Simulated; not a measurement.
**Optical response of W2C**

Aim: the dielectric function of W2C, and the optical constants that follow from it.

Main program and level: unnamed code; DFT, PBE, plane-wave PAW, default files, scalar-relativistic, independent-particle optical response without local fields.

### 1. The starting structure

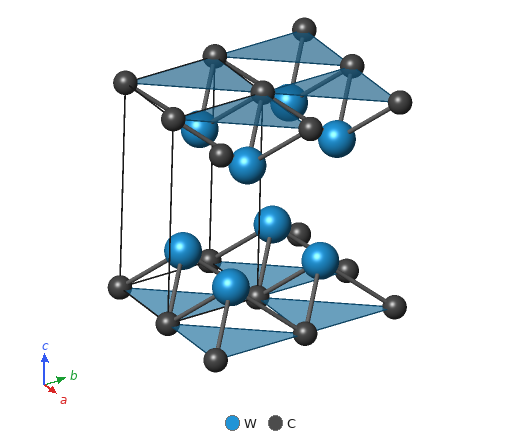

Start, viewed slightly off an axis; tungsten blue, carbon dark grey. 2×2×1 cells are drawn. Bonds to atoms that aren't drawn are left out. Some periodic images of atoms are drawn too.

### 2. Ground state and bands

The self-consistent density comes first; it also tells whether there is a gap, which decides the occupations and the need for a Drude term.

This step: DFT, PBE, plane-wave PAW, default files, scalar-relativistic, ground state.

input.yaml

```yaml
crystal:
  lattice:
    - [3.070045642, 0.0, 0.0]
    - [-1.535022821, 2.6587375167, 0.0]
    - [0.0, 0.0, 4.678428]
  atoms:
    - { symbol: W, position: [0.6666666667, 0.3333333333, 0.253669] }
    - { symbol: W, position: [0.3333333333, 0.6666666667, 0.746331] }
    - { symbol: C, position: [0.0, 0.0, 0.0] }
kpoints:
  mp_grid: { grid: [8, 8, 5] }
  band_path:
    path:
      - [[0.0, 0.0, 0.0], [0.5, 0.0, 0.0], [0.33333333, 0.33333333, 0.0], [0.0, 0.0, 0.0], [0.0, 0.0, 0.5], [0.5, 0.0, 0.5], [0.33333333, 0.33333333, 0.5], [0.0, 0.0, 0.5]]
      - [[0.5, 0.0, 0.5], [0.5, 0.0, 0.0]]
      - [[0.33333333, 0.33333333, 0.0], [0.33333333, 0.33333333, 0.5]]
    npoints: 6
scf:
  occupations: { method: fermi_dirac, width: 0.05 }
  n_extra_bands: 7
hamiltonian:
  xc: pbe
  pseudopotentials: { kind: paw }
output:
  forces: true
  stress: true
  populations: true
  write_bands: true
  write_density: true
  write_potential: true
  elf: true
  volumetric_format: npy
```

The run is started by

```
$ dft run input.yaml --threads 4 --pin off --max-ram 8192MiB --backend cpu --events-out ev --progress --plain --runs-dir out
```

Numbers of over 12 decimals in the logs are rounded to 6 here.

What it wrote:

```text
scf.n_extra_bands = 7 over 16 filled bands (N_el = 32.0): the run solves 23 bands
Engine: dft, x86_64-unknown-linux-gnu
Pseudopotentials: kind: paw
Pseudopotential: W, paw, valence charge 14, recommended cutoff 420 eV (normal), W.paw
Pseudopotential: C, paw, valence charge 4, recommended cutoff 420 eV (normal), C.paw
Functional definition: PBE
  parameter kappa = 0.804
  parameter beta = 0.066725
  exchange = pbe_x(kappa = kappa, mu = beta*pi^2/3)
  correlation = pbe_c(beta = beta)
Crystal: 3 atoms, lattice volume = 38.187 Å³
Basis set: ecut = 420 eV, 735 PW (Γ), exchange–correlation on 48×48×64 points (8 copies of the dense FFT grid, shifted against one another)
Bands: 23, of which v1, the nominal top of the filled ones, is band 16 counted from 1 (15 counted from 0)
Symmetry: 12 space group operations
Space group: P-3m1 (ITA 164), of the structure as read, at distance tolerance 3.4e-5 Å
k-points: 40 of 320
Non-local potential: W, projectors of the file, l = 0: 3, l = 1: 2, l = 2: 2, l = 3: 1
Non-local potential: C, projectors of the file, l = 0: 2, l = 1: 2, l = 2: 1
PAW form: soft (Blöchl's): semilocal exchange-correlation on the pseudo side does not see the compensation charge
PAW one-centre angular grid: W, 590 points (default); XC on 64 Gauss nodes
PAW one-centre angular grid: C, 110 points (default); XC on 64 Gauss nodes
Initial density: superposition of atomic densities (neutral atoms: chi_scale 0, normalization atom), corrected by the library's trained network
Initial wavefunctions: pseudopotential atomic-orbital guess
Functional: x = pbe(κ = 0.804, μ = 0.219515), c = pbe(β = 0.066725)
SCF iter   1: F=—  HF=-21020.460870 eV  |F-HF|=—  |Δ(HF+E_count)|=         —  Δρ=5.39e-3  dr2=5.95e-3  ethr=1.77e-3  ⟨swp⟩=6.0  Hψ=4397  notcnv=0  defer=7
preconditioner: auto → none  [metal: Δε(μ)=0.033 eV  Ē_g=8.848 eV  σ=0.050 eV  W_gap=0.16  n_scr=8 (ndim 8)  ℏωp=24.0 eV  f_vac=0.000  D(μ)=1.49/eV (n_scr^D=8)  sad-step TF]
SCF iter   2: F=—  HF=-21020.461214 eV  |F-HF|=—  |Δ(HF+E_count)|=   3.44e-4  Δρ=3.15e-3  dr2=2.07e-3  ethr=1.86e-5  ⟨swp⟩=1.1  Hψ=1243  notcnv=0  defer=9
SCF iter   3: F=—  HF=-21020.461500 eV  |F-HF|=—  |Δ(HF+E_count)|=   2.87e-4  Δρ=3.33e-4  dr2=1.03e-4  ethr=6.46e-6  ⟨swp⟩=2.0  Hψ=1197  notcnv=0  defer=9
SCF iter   4: F=—  HF=-21020.461483 eV  |F-HF|=—  |Δ(HF+E_count)|=   1.78e-5  Δρ=1.45e-4  dr2=1.27e-5  ethr=3.22e-7  ⟨swp⟩=2.1  Hψ=1259  notcnv=0  defer=9
SCF iter   5: F=—  HF=-21020.461469 eV  |F-HF|=—  |Δ(HF+E_count)|=   1.38e-5  Δρ=4.20e-5  dr2=2.14e-7  ethr=3.96e-8  ⟨swp⟩=2.0  Hψ=1181  notcnv=0  defer=9
SCF iter   6: F=-21020.461469 eV  HF=-21020.461469 eV  |F-HF|=5.73e-9  |Δ(HF+E_count)|=   2.49e-7  Δρ=5.89e-6  dr2=3.43e-9  ethr=3.13e-10  ⟨swp⟩=12.0  Hψ=5958  notcnv=0
SCF 1 converged in 6 iterations: F = -21020.461469 eV  dr2 = 3.43e-9
  greatest PAW one-centre occupation: 1.000 electrons in one spin orbital (limit 2), on the W atom at site 1 (counted from 0), in its partial waves of l = 0
NSCF: frozen V_eff on 57 k-points
SCF converged after 6 iterations
Free energy (F): -21020.461469 eV
Harris-Foulkes:  -21020.461469 eV  (|F-HF|=5.73e-9)
Internal energy: -21020.448738 eV  (E = F + TS)
E sigma→0 (E₀):  -21020.455103 eV
Entropy (-TS):   -0.012731 eV (-4.244 meV/atom)
Fermi energy:    21.335791 eV
--- Per-component energies (eV) ---
  E_band       = -171.501034
  E_kinetic    = 991.006269
  E_local      = -1362.873146  (includes V_loc(G=0)·N_el)
  E_nonlocal   = 26.734855
  E_hartree    = 484.129612
  E_xc         = -582.731677
  E_vxc        = -538.225571  (∫ρ·V_xc dr)
  E_paw        = -17223.850725  (= ΣΔE_a)
  E_vpaw       = -256.403060  (= ΣTr[D̂ρ^β])
  E_aug_tail   = -0.000119  (compensation charges beyond the density's cutoff)
  E_ewald      = -3352.863807
  E_smearing   = -0.012731  (= −TS)
  E_closure    = -0.000000  (closes the sum)
  Σ components = -21020.461469   (vs F -21020.461469, Δ=0.00e0)
--- Forces (eV/Å), atoms counted from 1 ---
  atom   1  W      0.00000000     0.00000000    -0.08372175
  atom   2  W      0.00000000    -0.00000000     0.08372175
  atom   3  C     -0.00000000     0.00000000     0.00000000
  max |Σ_I F_I| component: 7.40e-17 eV/Å
--- Stress (GPa, compression-positive) ---
       -1.190659       0.000000       0.000000
        0.000000      -1.190659      -0.000000
        0.000000      -0.000000      -3.095649
  P = ⅓ Tr σ = -1.8257 GPa (-18.257 kbar)
--- Band table (eV; the first three rows and the last of 40) ---
  k-point 0: bands = [... 12 lower, 17.3608, 19.8652, 19.9814, 19.9814, 20.2666, 20.2666, 21.8887, 21.8887, ... 3 higher]
  k-point 1: bands = [... 12 lower, 17.4842, 19.4521, 19.5775, 19.5775, 20.7641, 20.7641, 22.4862, 22.4862, ... 3 higher]
  k-point 2: bands = [... 12 lower, 17.9100, 18.7543, 19.1066, 19.1066, 21.9856, 21.9856, 23.0325, 23.0325, ... 3 higher]
  k-point 39: bands = [... 12 lower, 18.0822, 18.3841, 18.6604, 20.6708, 22.0787, 22.5360, 24.0562, 24.6542, ... 3 higher]
--- Löwdin populations: 3 sites ---
  site symbol       q [e]
     0      W     13.5405
     1      W     13.5405
     2      C      4.7139
  spilling = 0.006410 (of n_electrons = 32.000000)
```

The job ended after 2 s (4 threads of Intel Xeon Platinum 8488C (Sapphire Rapids), shared host; peak memory 0.41 GiB).

In the SCF lines HF is the Harris–Foulkes energy and dr2 the Hartree energy of the density residual, in eV; the loop may stop once dr2 is under the threshold and the program's other checks hold. Hψ counts applications of the Hamiltonian.

This step gave:

```
free energy         : -21020.4615 eV
Fermi energy        : 21.34 eV
electrons           : 32
symmetry operations : 12
pressure            : -1.826 GPa
volume              : 38.19 Å³
gap on the path     : 0 eV
```

There are states at the Fermi level within the smearing, so the occupations stay smeared and the carriers get a Drude term. The cell is left with a pressure of -1.8 GPa and forces up to 0.08 eV/Å, as it stands unrelaxed at this level.

The electronic bands at the labelled points (eV, zero at the Fermi level; # counts the bands kept):

```csv
point,#4,#5,#6,#7,#8,#9,#10,#11
Γ,-3.98,-1.47,-1.35,-1.35,-1.07,-1.07,0.55,0.55
M,-5.42,-3.42,-1.76,1.38,2.24,2.57,3.02,3.19
K,-4.26,-3.53,-3.53,0.93,0.93,2.24,2.27,2.27
Γ,-3.98,-1.47,-1.35,-1.35,-1.07,-1.07,0.55,0.55
A,-3.24,-2.80,-2.29,-2.29,1.03,1.03,1.63,1.63
L,-4.09,-2.64,-2.46,-0.48,0.26,2.01,2.57,2.83
H,-3.06,-2.75,-2.75,-0.44,0.51,0.51,3.36,3.36
A,-3.24,-2.80,-2.29,-2.29,1.03,1.03,1.63,1.63
jump to L,-4.09,-2.64,-2.46,-0.48,0.26,2.01,2.57,2.83
M,-5.42,-3.42,-1.76,1.38,2.24,2.57,3.02,3.19
jump to K,-4.26,-3.53,-3.53,0.93,0.93,2.24,2.27,2.27
H,-3.06,-2.75,-2.75,-0.44,0.51,0.51,3.36,3.36
```

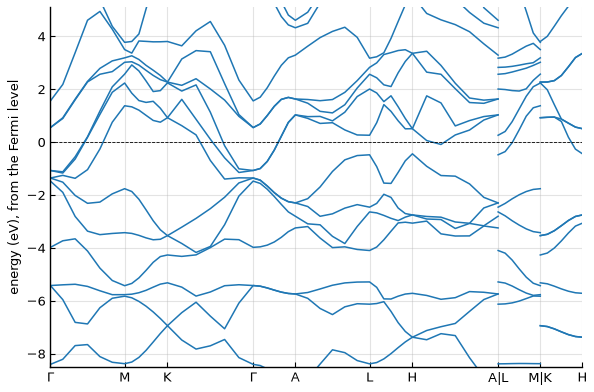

Electronic bands along the path.

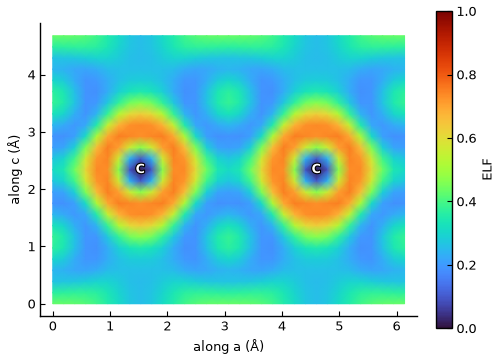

ELF in the ac plane at fractional y = 0.000, with atoms of C within 0.2 Å of it. It is the smooth field of the valence electrons, not physical close to the nuclei. The map starts off the cell's origin, so that atoms lie inside it.

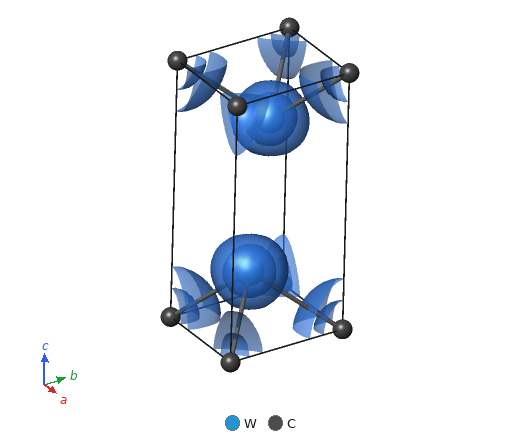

Surface of ELF = 0.67. Bonds to atoms that aren't drawn are left out.

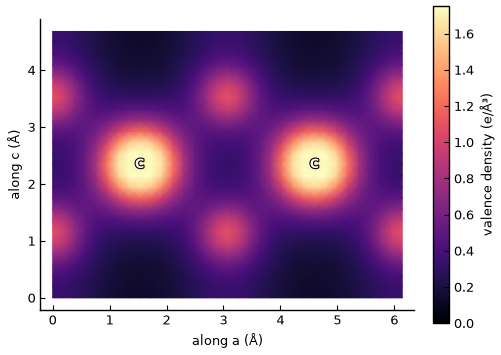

Valence density in the ac plane at fractional y = 0.000, with atoms of C within 0.2 Å of it. It is the smooth field of the valence electrons, not physical close to the nuclei. The map starts off the cell's origin, so that atoms lie inside it.

### 3. Spectrum

The spectrum is a sum over vertical transitions between filled and empty bands at the fixed density, so many empty bands are needed.

This step: DFT, PBE, plane-wave PAW, default files, scalar-relativistic, independent-particle optical response without local fields.

input.yaml, the sections that differ from step 2:

```yaml
kpoints:
  mp_grid: { grid: [11, 11, 6] }
scf:
  occupations: { method: fermi_dirac, width: 0.05 }
output:
  optics:
    e_range: [0, 20]
    de: 0.05
    sigma: 0.1
    drude_damping: 0.03
    nscf_kmesh: { grid: [15, 15, 7] }
    bands: { spectra_wanted_up_to: 20 }
# crystal, hamiltonian: as in step 2
```

What it wrote:

```text
[...]
Crystal: 3 atoms, lattice volume = 38.187 Å³
Basis set: ecut = 420 eV, 735 PW (Γ)
Bands: 20, of which v1, the nominal top of the filled ones, is band 16 counted from 1 (15 counted from 0)
[... 1 set-up line as in the run before ...]
[...]
k-points: 84 of 726
[...]
SCF iter   1: F=—  HF=-21020.476110 eV  |F-HF|=—  |Δ(HF+E_count)|=         —  Δρ=5.61e-3  dr2=6.72e-3  ethr=1.77e-3  ⟨swp⟩=5.9  Hψ=7928  notcnv=0
[...]
SCF iter   8: F=-21020.476443 eV  HF=-21020.476443 eV  |F-HF|=3.64e-12  |Δ(HF+E_count)|=  1.13e-10  Δρ=1.26e-7  dr2=4.54e-12  ethr=1.00e-12  ⟨swp⟩=3.0  Hψ=4433  notcnv=0
SCF 1 converged in 8 iterations: F = -21020.476443 eV  dr2 = 4.54e-12
[...]
NSCF: frozen V_eff on 165 k-points
output.optics: what the bands over the 43 summed would add to eps1, eps2 and the energy-loss function is held between a lower and an upper bound (6 Lanczos steps). eps1, eps2 and their loss function (loss_summed_bands) are given on every row as the summed bands alone make them. Along an axis, on a row where the two bounds hold the loss function to about 1 % of the greater of itself and 0.5 % of |1/eps|, its cell (loss_completed) is given, with the completed eps1 and eps2 that it is formed of (a cell that is left empty reads nan in the table and null in the record). The two bounds hold it so along every axis on all 400 rows up to 20.000 eV. [rest of the remark cut]
SCF converged after 8 iterations
Free energy (F): -21020.476443 eV
[...]
Internal energy: -21020.467304 eV  (E = F + TS)
E sigma→0 (E₀):  -21020.471873 eV
Entropy (-TS):   -0.009140 eV (-3.047 meV/atom)
Fermi energy:    21.281312 eV
[...]
--- Band table (eV; the first three rows and the last of 84) ---
  k-point 0: bands = [... 12 lower, 17.3553, 19.8654, 19.9847, 19.9847, 20.2661, 20.2661, 21.8885, 21.8885]
  k-point 1: bands = [... 12 lower, 17.4390, 19.5586, 19.6826, 19.6826, 20.6076, 20.6076, 22.3436, 22.3436]
  k-point 2: bands = [... 12 lower, 17.7355, 18.9831, 19.2233, 19.2233, 21.5599, 21.5599, 22.9565, 22.9565]
  k-point 83: bands = [... 12 lower, 18.3115, 18.4893, 18.6480, 20.5935, 21.8643, 22.2746, 24.3530, 24.8346]
```

Elapsed: 58 s, on 4 threads; peak memory 1.4 GiB; 3.8 min of CPU time.

Read-outs, printed or worked out from the files:

* main peak of the optical conductivity above 1 eV, first axis: 4.397 eV
* Drude plasma energy, first axis: 6.383 eV
* bands summed: 43
* spectra valid up to: 31.18 eV
* program's estimate of the k-sum error in Im epsilon: 0.14 %
* electrons in the f-sum: 28.41

The Im ε has structure finer than the step of the table below, so its rows give means over 1 eV, whole bins alone (the curve runs from 0.3 to 20 eV). Peaks (eV: height): E ∥ x or y 0.8: 73.6; E ∥ z 0.8: 61.1, 2.2: 29.7.

The Im ε by photon energy; means over each step:

```csv
photon energy (eV),E ∥ x or y,E ∥ z
1,51.8,39.3
2,21.7,19.6
3,14.9,15.0
4,18.2,12.5
5,14.5,10.3
6,9.15,11.5
7,6.36,11.1
8,6.70,8.97
9,6.32,5.89
10,5.94,4.86
11,3.75,3.46
12,3.34,2.97
13,3.83,3.53
14,3.06,3.60
15,2.61,3.35
16,1.52,1.79
17,1.23,1.14
18,0.991,0.902
19,0.937,0.716
```

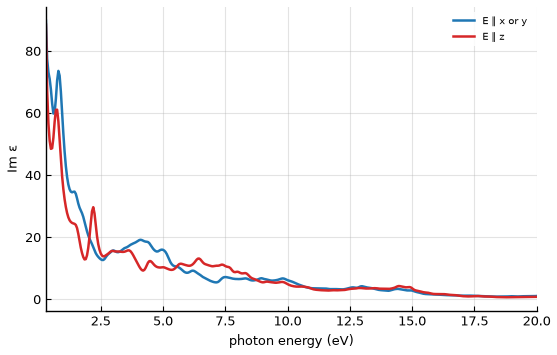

Im ε, plotted against photon energy.

Re ε against photon energy:

```
photon energy (eV)  E ∥ x or y   E ∥ z
                 2       -9.64    3.18
                 4        2.65   -2.67
                 6       -2.98    1.28
                 8       -1.08   -3.38
                10       -2.65   -3.39
                12       -1.31   -1.13
                14       -1.53   -1.12
                16       -1.65   -2.09
                18      -0.902   -1.16
                20      -0.232  -0.427
```

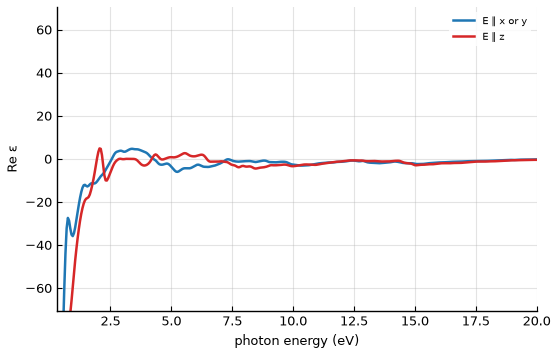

Re ε against photon energy. Below 1 eV the curve runs off the scale.

Table of refractive index n and extinction k by photon energy:

```csv
photon energy (eV),"n, E ∥ x or y","k, E ∥ x or y","n, E ∥ z","k, E ∥ z"
2,2.56,4.02,3.17,2.62
4,3.29,2.86,2.10,2.66
6,1.75,2.46,2.47,2.20
8,1.66,1.96,1.75,2.54
10,1.43,2.17,1.13,2.16
12,1.05,1.56,0.998,1.46
14,0.903,1.53,1.10,1.53
16,0.550,1.40,0.551,1.55
18,0.462,1.06,0.390,1.15
20,0.662,0.819,0.496,0.821
```

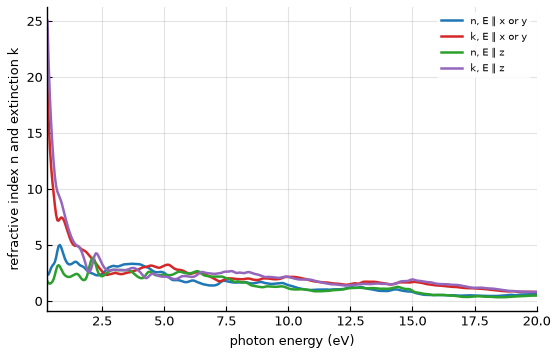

Refractive index n and extinction k, plotted against photon energy.

Table of loss function −Im 1/ε at q → 0 by energy loss; read off at these points:

```
energy loss (eV)  E ∥ x or y    E ∥ z
             1.0      0.0132  0.00872
             2.0      0.0398   0.0581
             3.0      0.0604   0.0642
             4.0      0.0520   0.0844
             5.0      0.0596   0.0961
             6.0       0.104   0.0909
             7.0       0.155   0.0927
             8.0       0.149   0.0983
             9.0       0.143    0.135
            10.0       0.137    0.138
            11.0       0.204    0.184
            12.0       0.263    0.298
            13.0       0.214    0.257
            14.0       0.277    0.268
            15.0       0.217    0.168
            16.0       0.302    0.235
            17.0       0.423    0.257
            18.0       0.552    0.417
            19.0       0.812    0.763
            19.2       0.914    0.848
            20.0       0.882    0.962
```

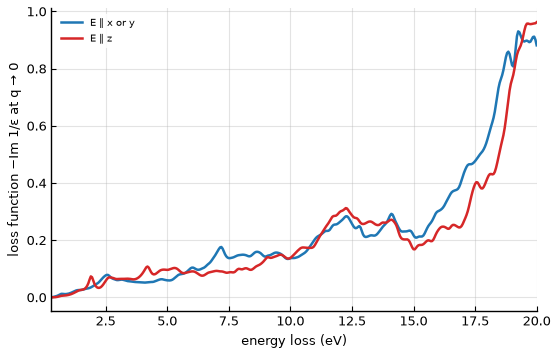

Loss function −Im 1/ε at q → 0, plotted against energy loss.

Values under 1 per cm are given as 1. Absorption coefficient against photon energy:

| photon energy (eV) | E ∥ x or y (1/cm) | E ∥ z (1/cm) |
| --- | --- | --- |
| 1.00 | 7.1e5 | 7.7e5 |
| 2.00 | 8.2e5 | 5.3e5 |
| 3.00 | 7.6e5 | 8.5e5 |
| 4.00 | 1.2e6 | 1.1e6 |
| 5.00 | 1.6e6 | 1.1e6 |
| 6.00 | 1.5e6 | 1.3e6 |
| 7.00 | 1.4e6 | 1.7e6 |
| 8.00 | 1.6e6 | 2.1e6 |
| 9.00 | 1.9e6 | 2.0e6 |
| 10.00 | 2.2e6 | 2.2e6 |
| 11.00 | 2.0e6 | 2.1e6 |
| 12.00 | 1.9e6 | 1.8e6 |
| 13.00 | 2.3e6 | 2.0e6 |
| 14.00 | 2.2e6 | 2.2e6 |
| 15.00 | 2.6e6 | 2.9e6 |
| 16.00 | 2.3e6 | 2.5e6 |
| 17.00 | 2.1e6 | 2.4e6 |
| 18.00 | 1.9e6 | 2.1e6 |
| 19.00 | 1.7e6 | 1.7e6 |
| 20.00 | 1.7e6 | 1.7e6 |

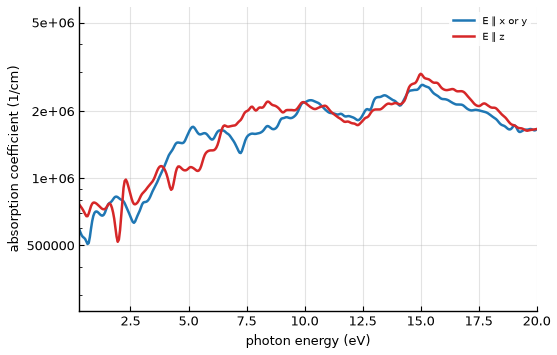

Absorption coefficient, plotted against photon energy.

Optical constants at common wavelengths, from n + ik = √ε:

```
wavelength (nm)  n xy   k xy  R (%) xy  1/α xy   n z    k z  R (%) z   1/α z
           1550  5.01  7.338      77.7   17 nm  3.10  9.257     87.9   13 nm
           1064  3.29  5.872      75.1   14 nm  2.16  6.340     82.8   13 nm
            800  3.33  4.886      68.8   13 nm  2.36  4.872     73.1   13 nm
            532  2.31  3.135      55.5   14 nm  2.64  4.123     65.1   10 nm
            405  3.10  2.512      46.4   13 nm  2.77  2.790     49.6   12 nm
            308  3.28  2.894      50.8  8.5 nm  2.08  2.607     48.9  9.4 nm
            248  2.52  3.161      55.0  6.2 nm  2.36  2.188     41.3  9.0 nm
```

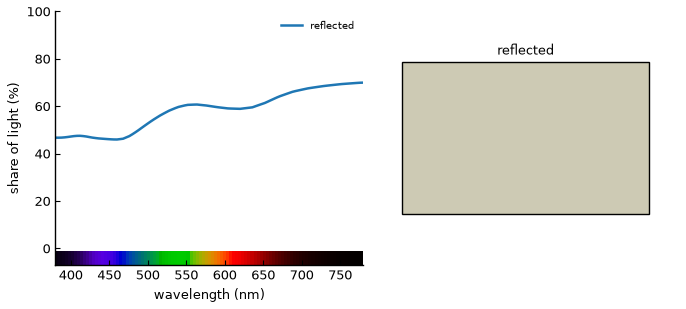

Light reflected across the visible range, with the colour that it makes of daylight (sRGB).

A polished face would reflect 58 % of daylight and look faintly yellow (CIE x = 0.332, y = 0.356 under D65).

### 4. Results

```yaml
gap_on_the_path: 0 eV
main_peak_of_the_optical_conductivity_above_1_ev_first_axis: 4.40 eV
drude_plasma_energy_first_axis: 6.38 eV
```

**Reading.** At this level (PBE, independent particles) W2C is a metal with a Drude plasma energy of 6.4 eV along x, 6.4 eV along y and 7.9 eV along z; it reflects 59 % at 550 nm for E ∥ x. Along x the bare Drude plasma energy is 6.4 eV; Re ε first rises through zero at 2.55 eV, far lower, because interband transitions screen the carriers. Im ε is 13 there, so the loss peak at that energy is weak. A polished face would reflect 58 % of daylight and look faintly yellow (CIE x = 0.332, y = 0.356 under D65). In the base run ε includes the program's bounded estimate of what the bands above those summed add. The carriers' damping of 0.03 eV is typed, not computed; at 0.8 eV the carriers give 3 % of Im ε along the first axis; the rest comes from the sum over bands, which at low energy also holds close bands and the noise of the mesh. Spin-orbit coupling is left out although heavy atoms are present. The Fermi-Dirac width of 0.05 eV acts as an electron temperature of 580 K in the carriers' term.

[Logs are printed without paths, hosts, clocks, repeated set-up lines and the standing remarks that a program may print on its own settings, such as how far it seeks lower states.]

[Hosts, paths, dates, database ids (printed as entryN), source tags and the programs' standing remarks are cut or masked in the printed files.]
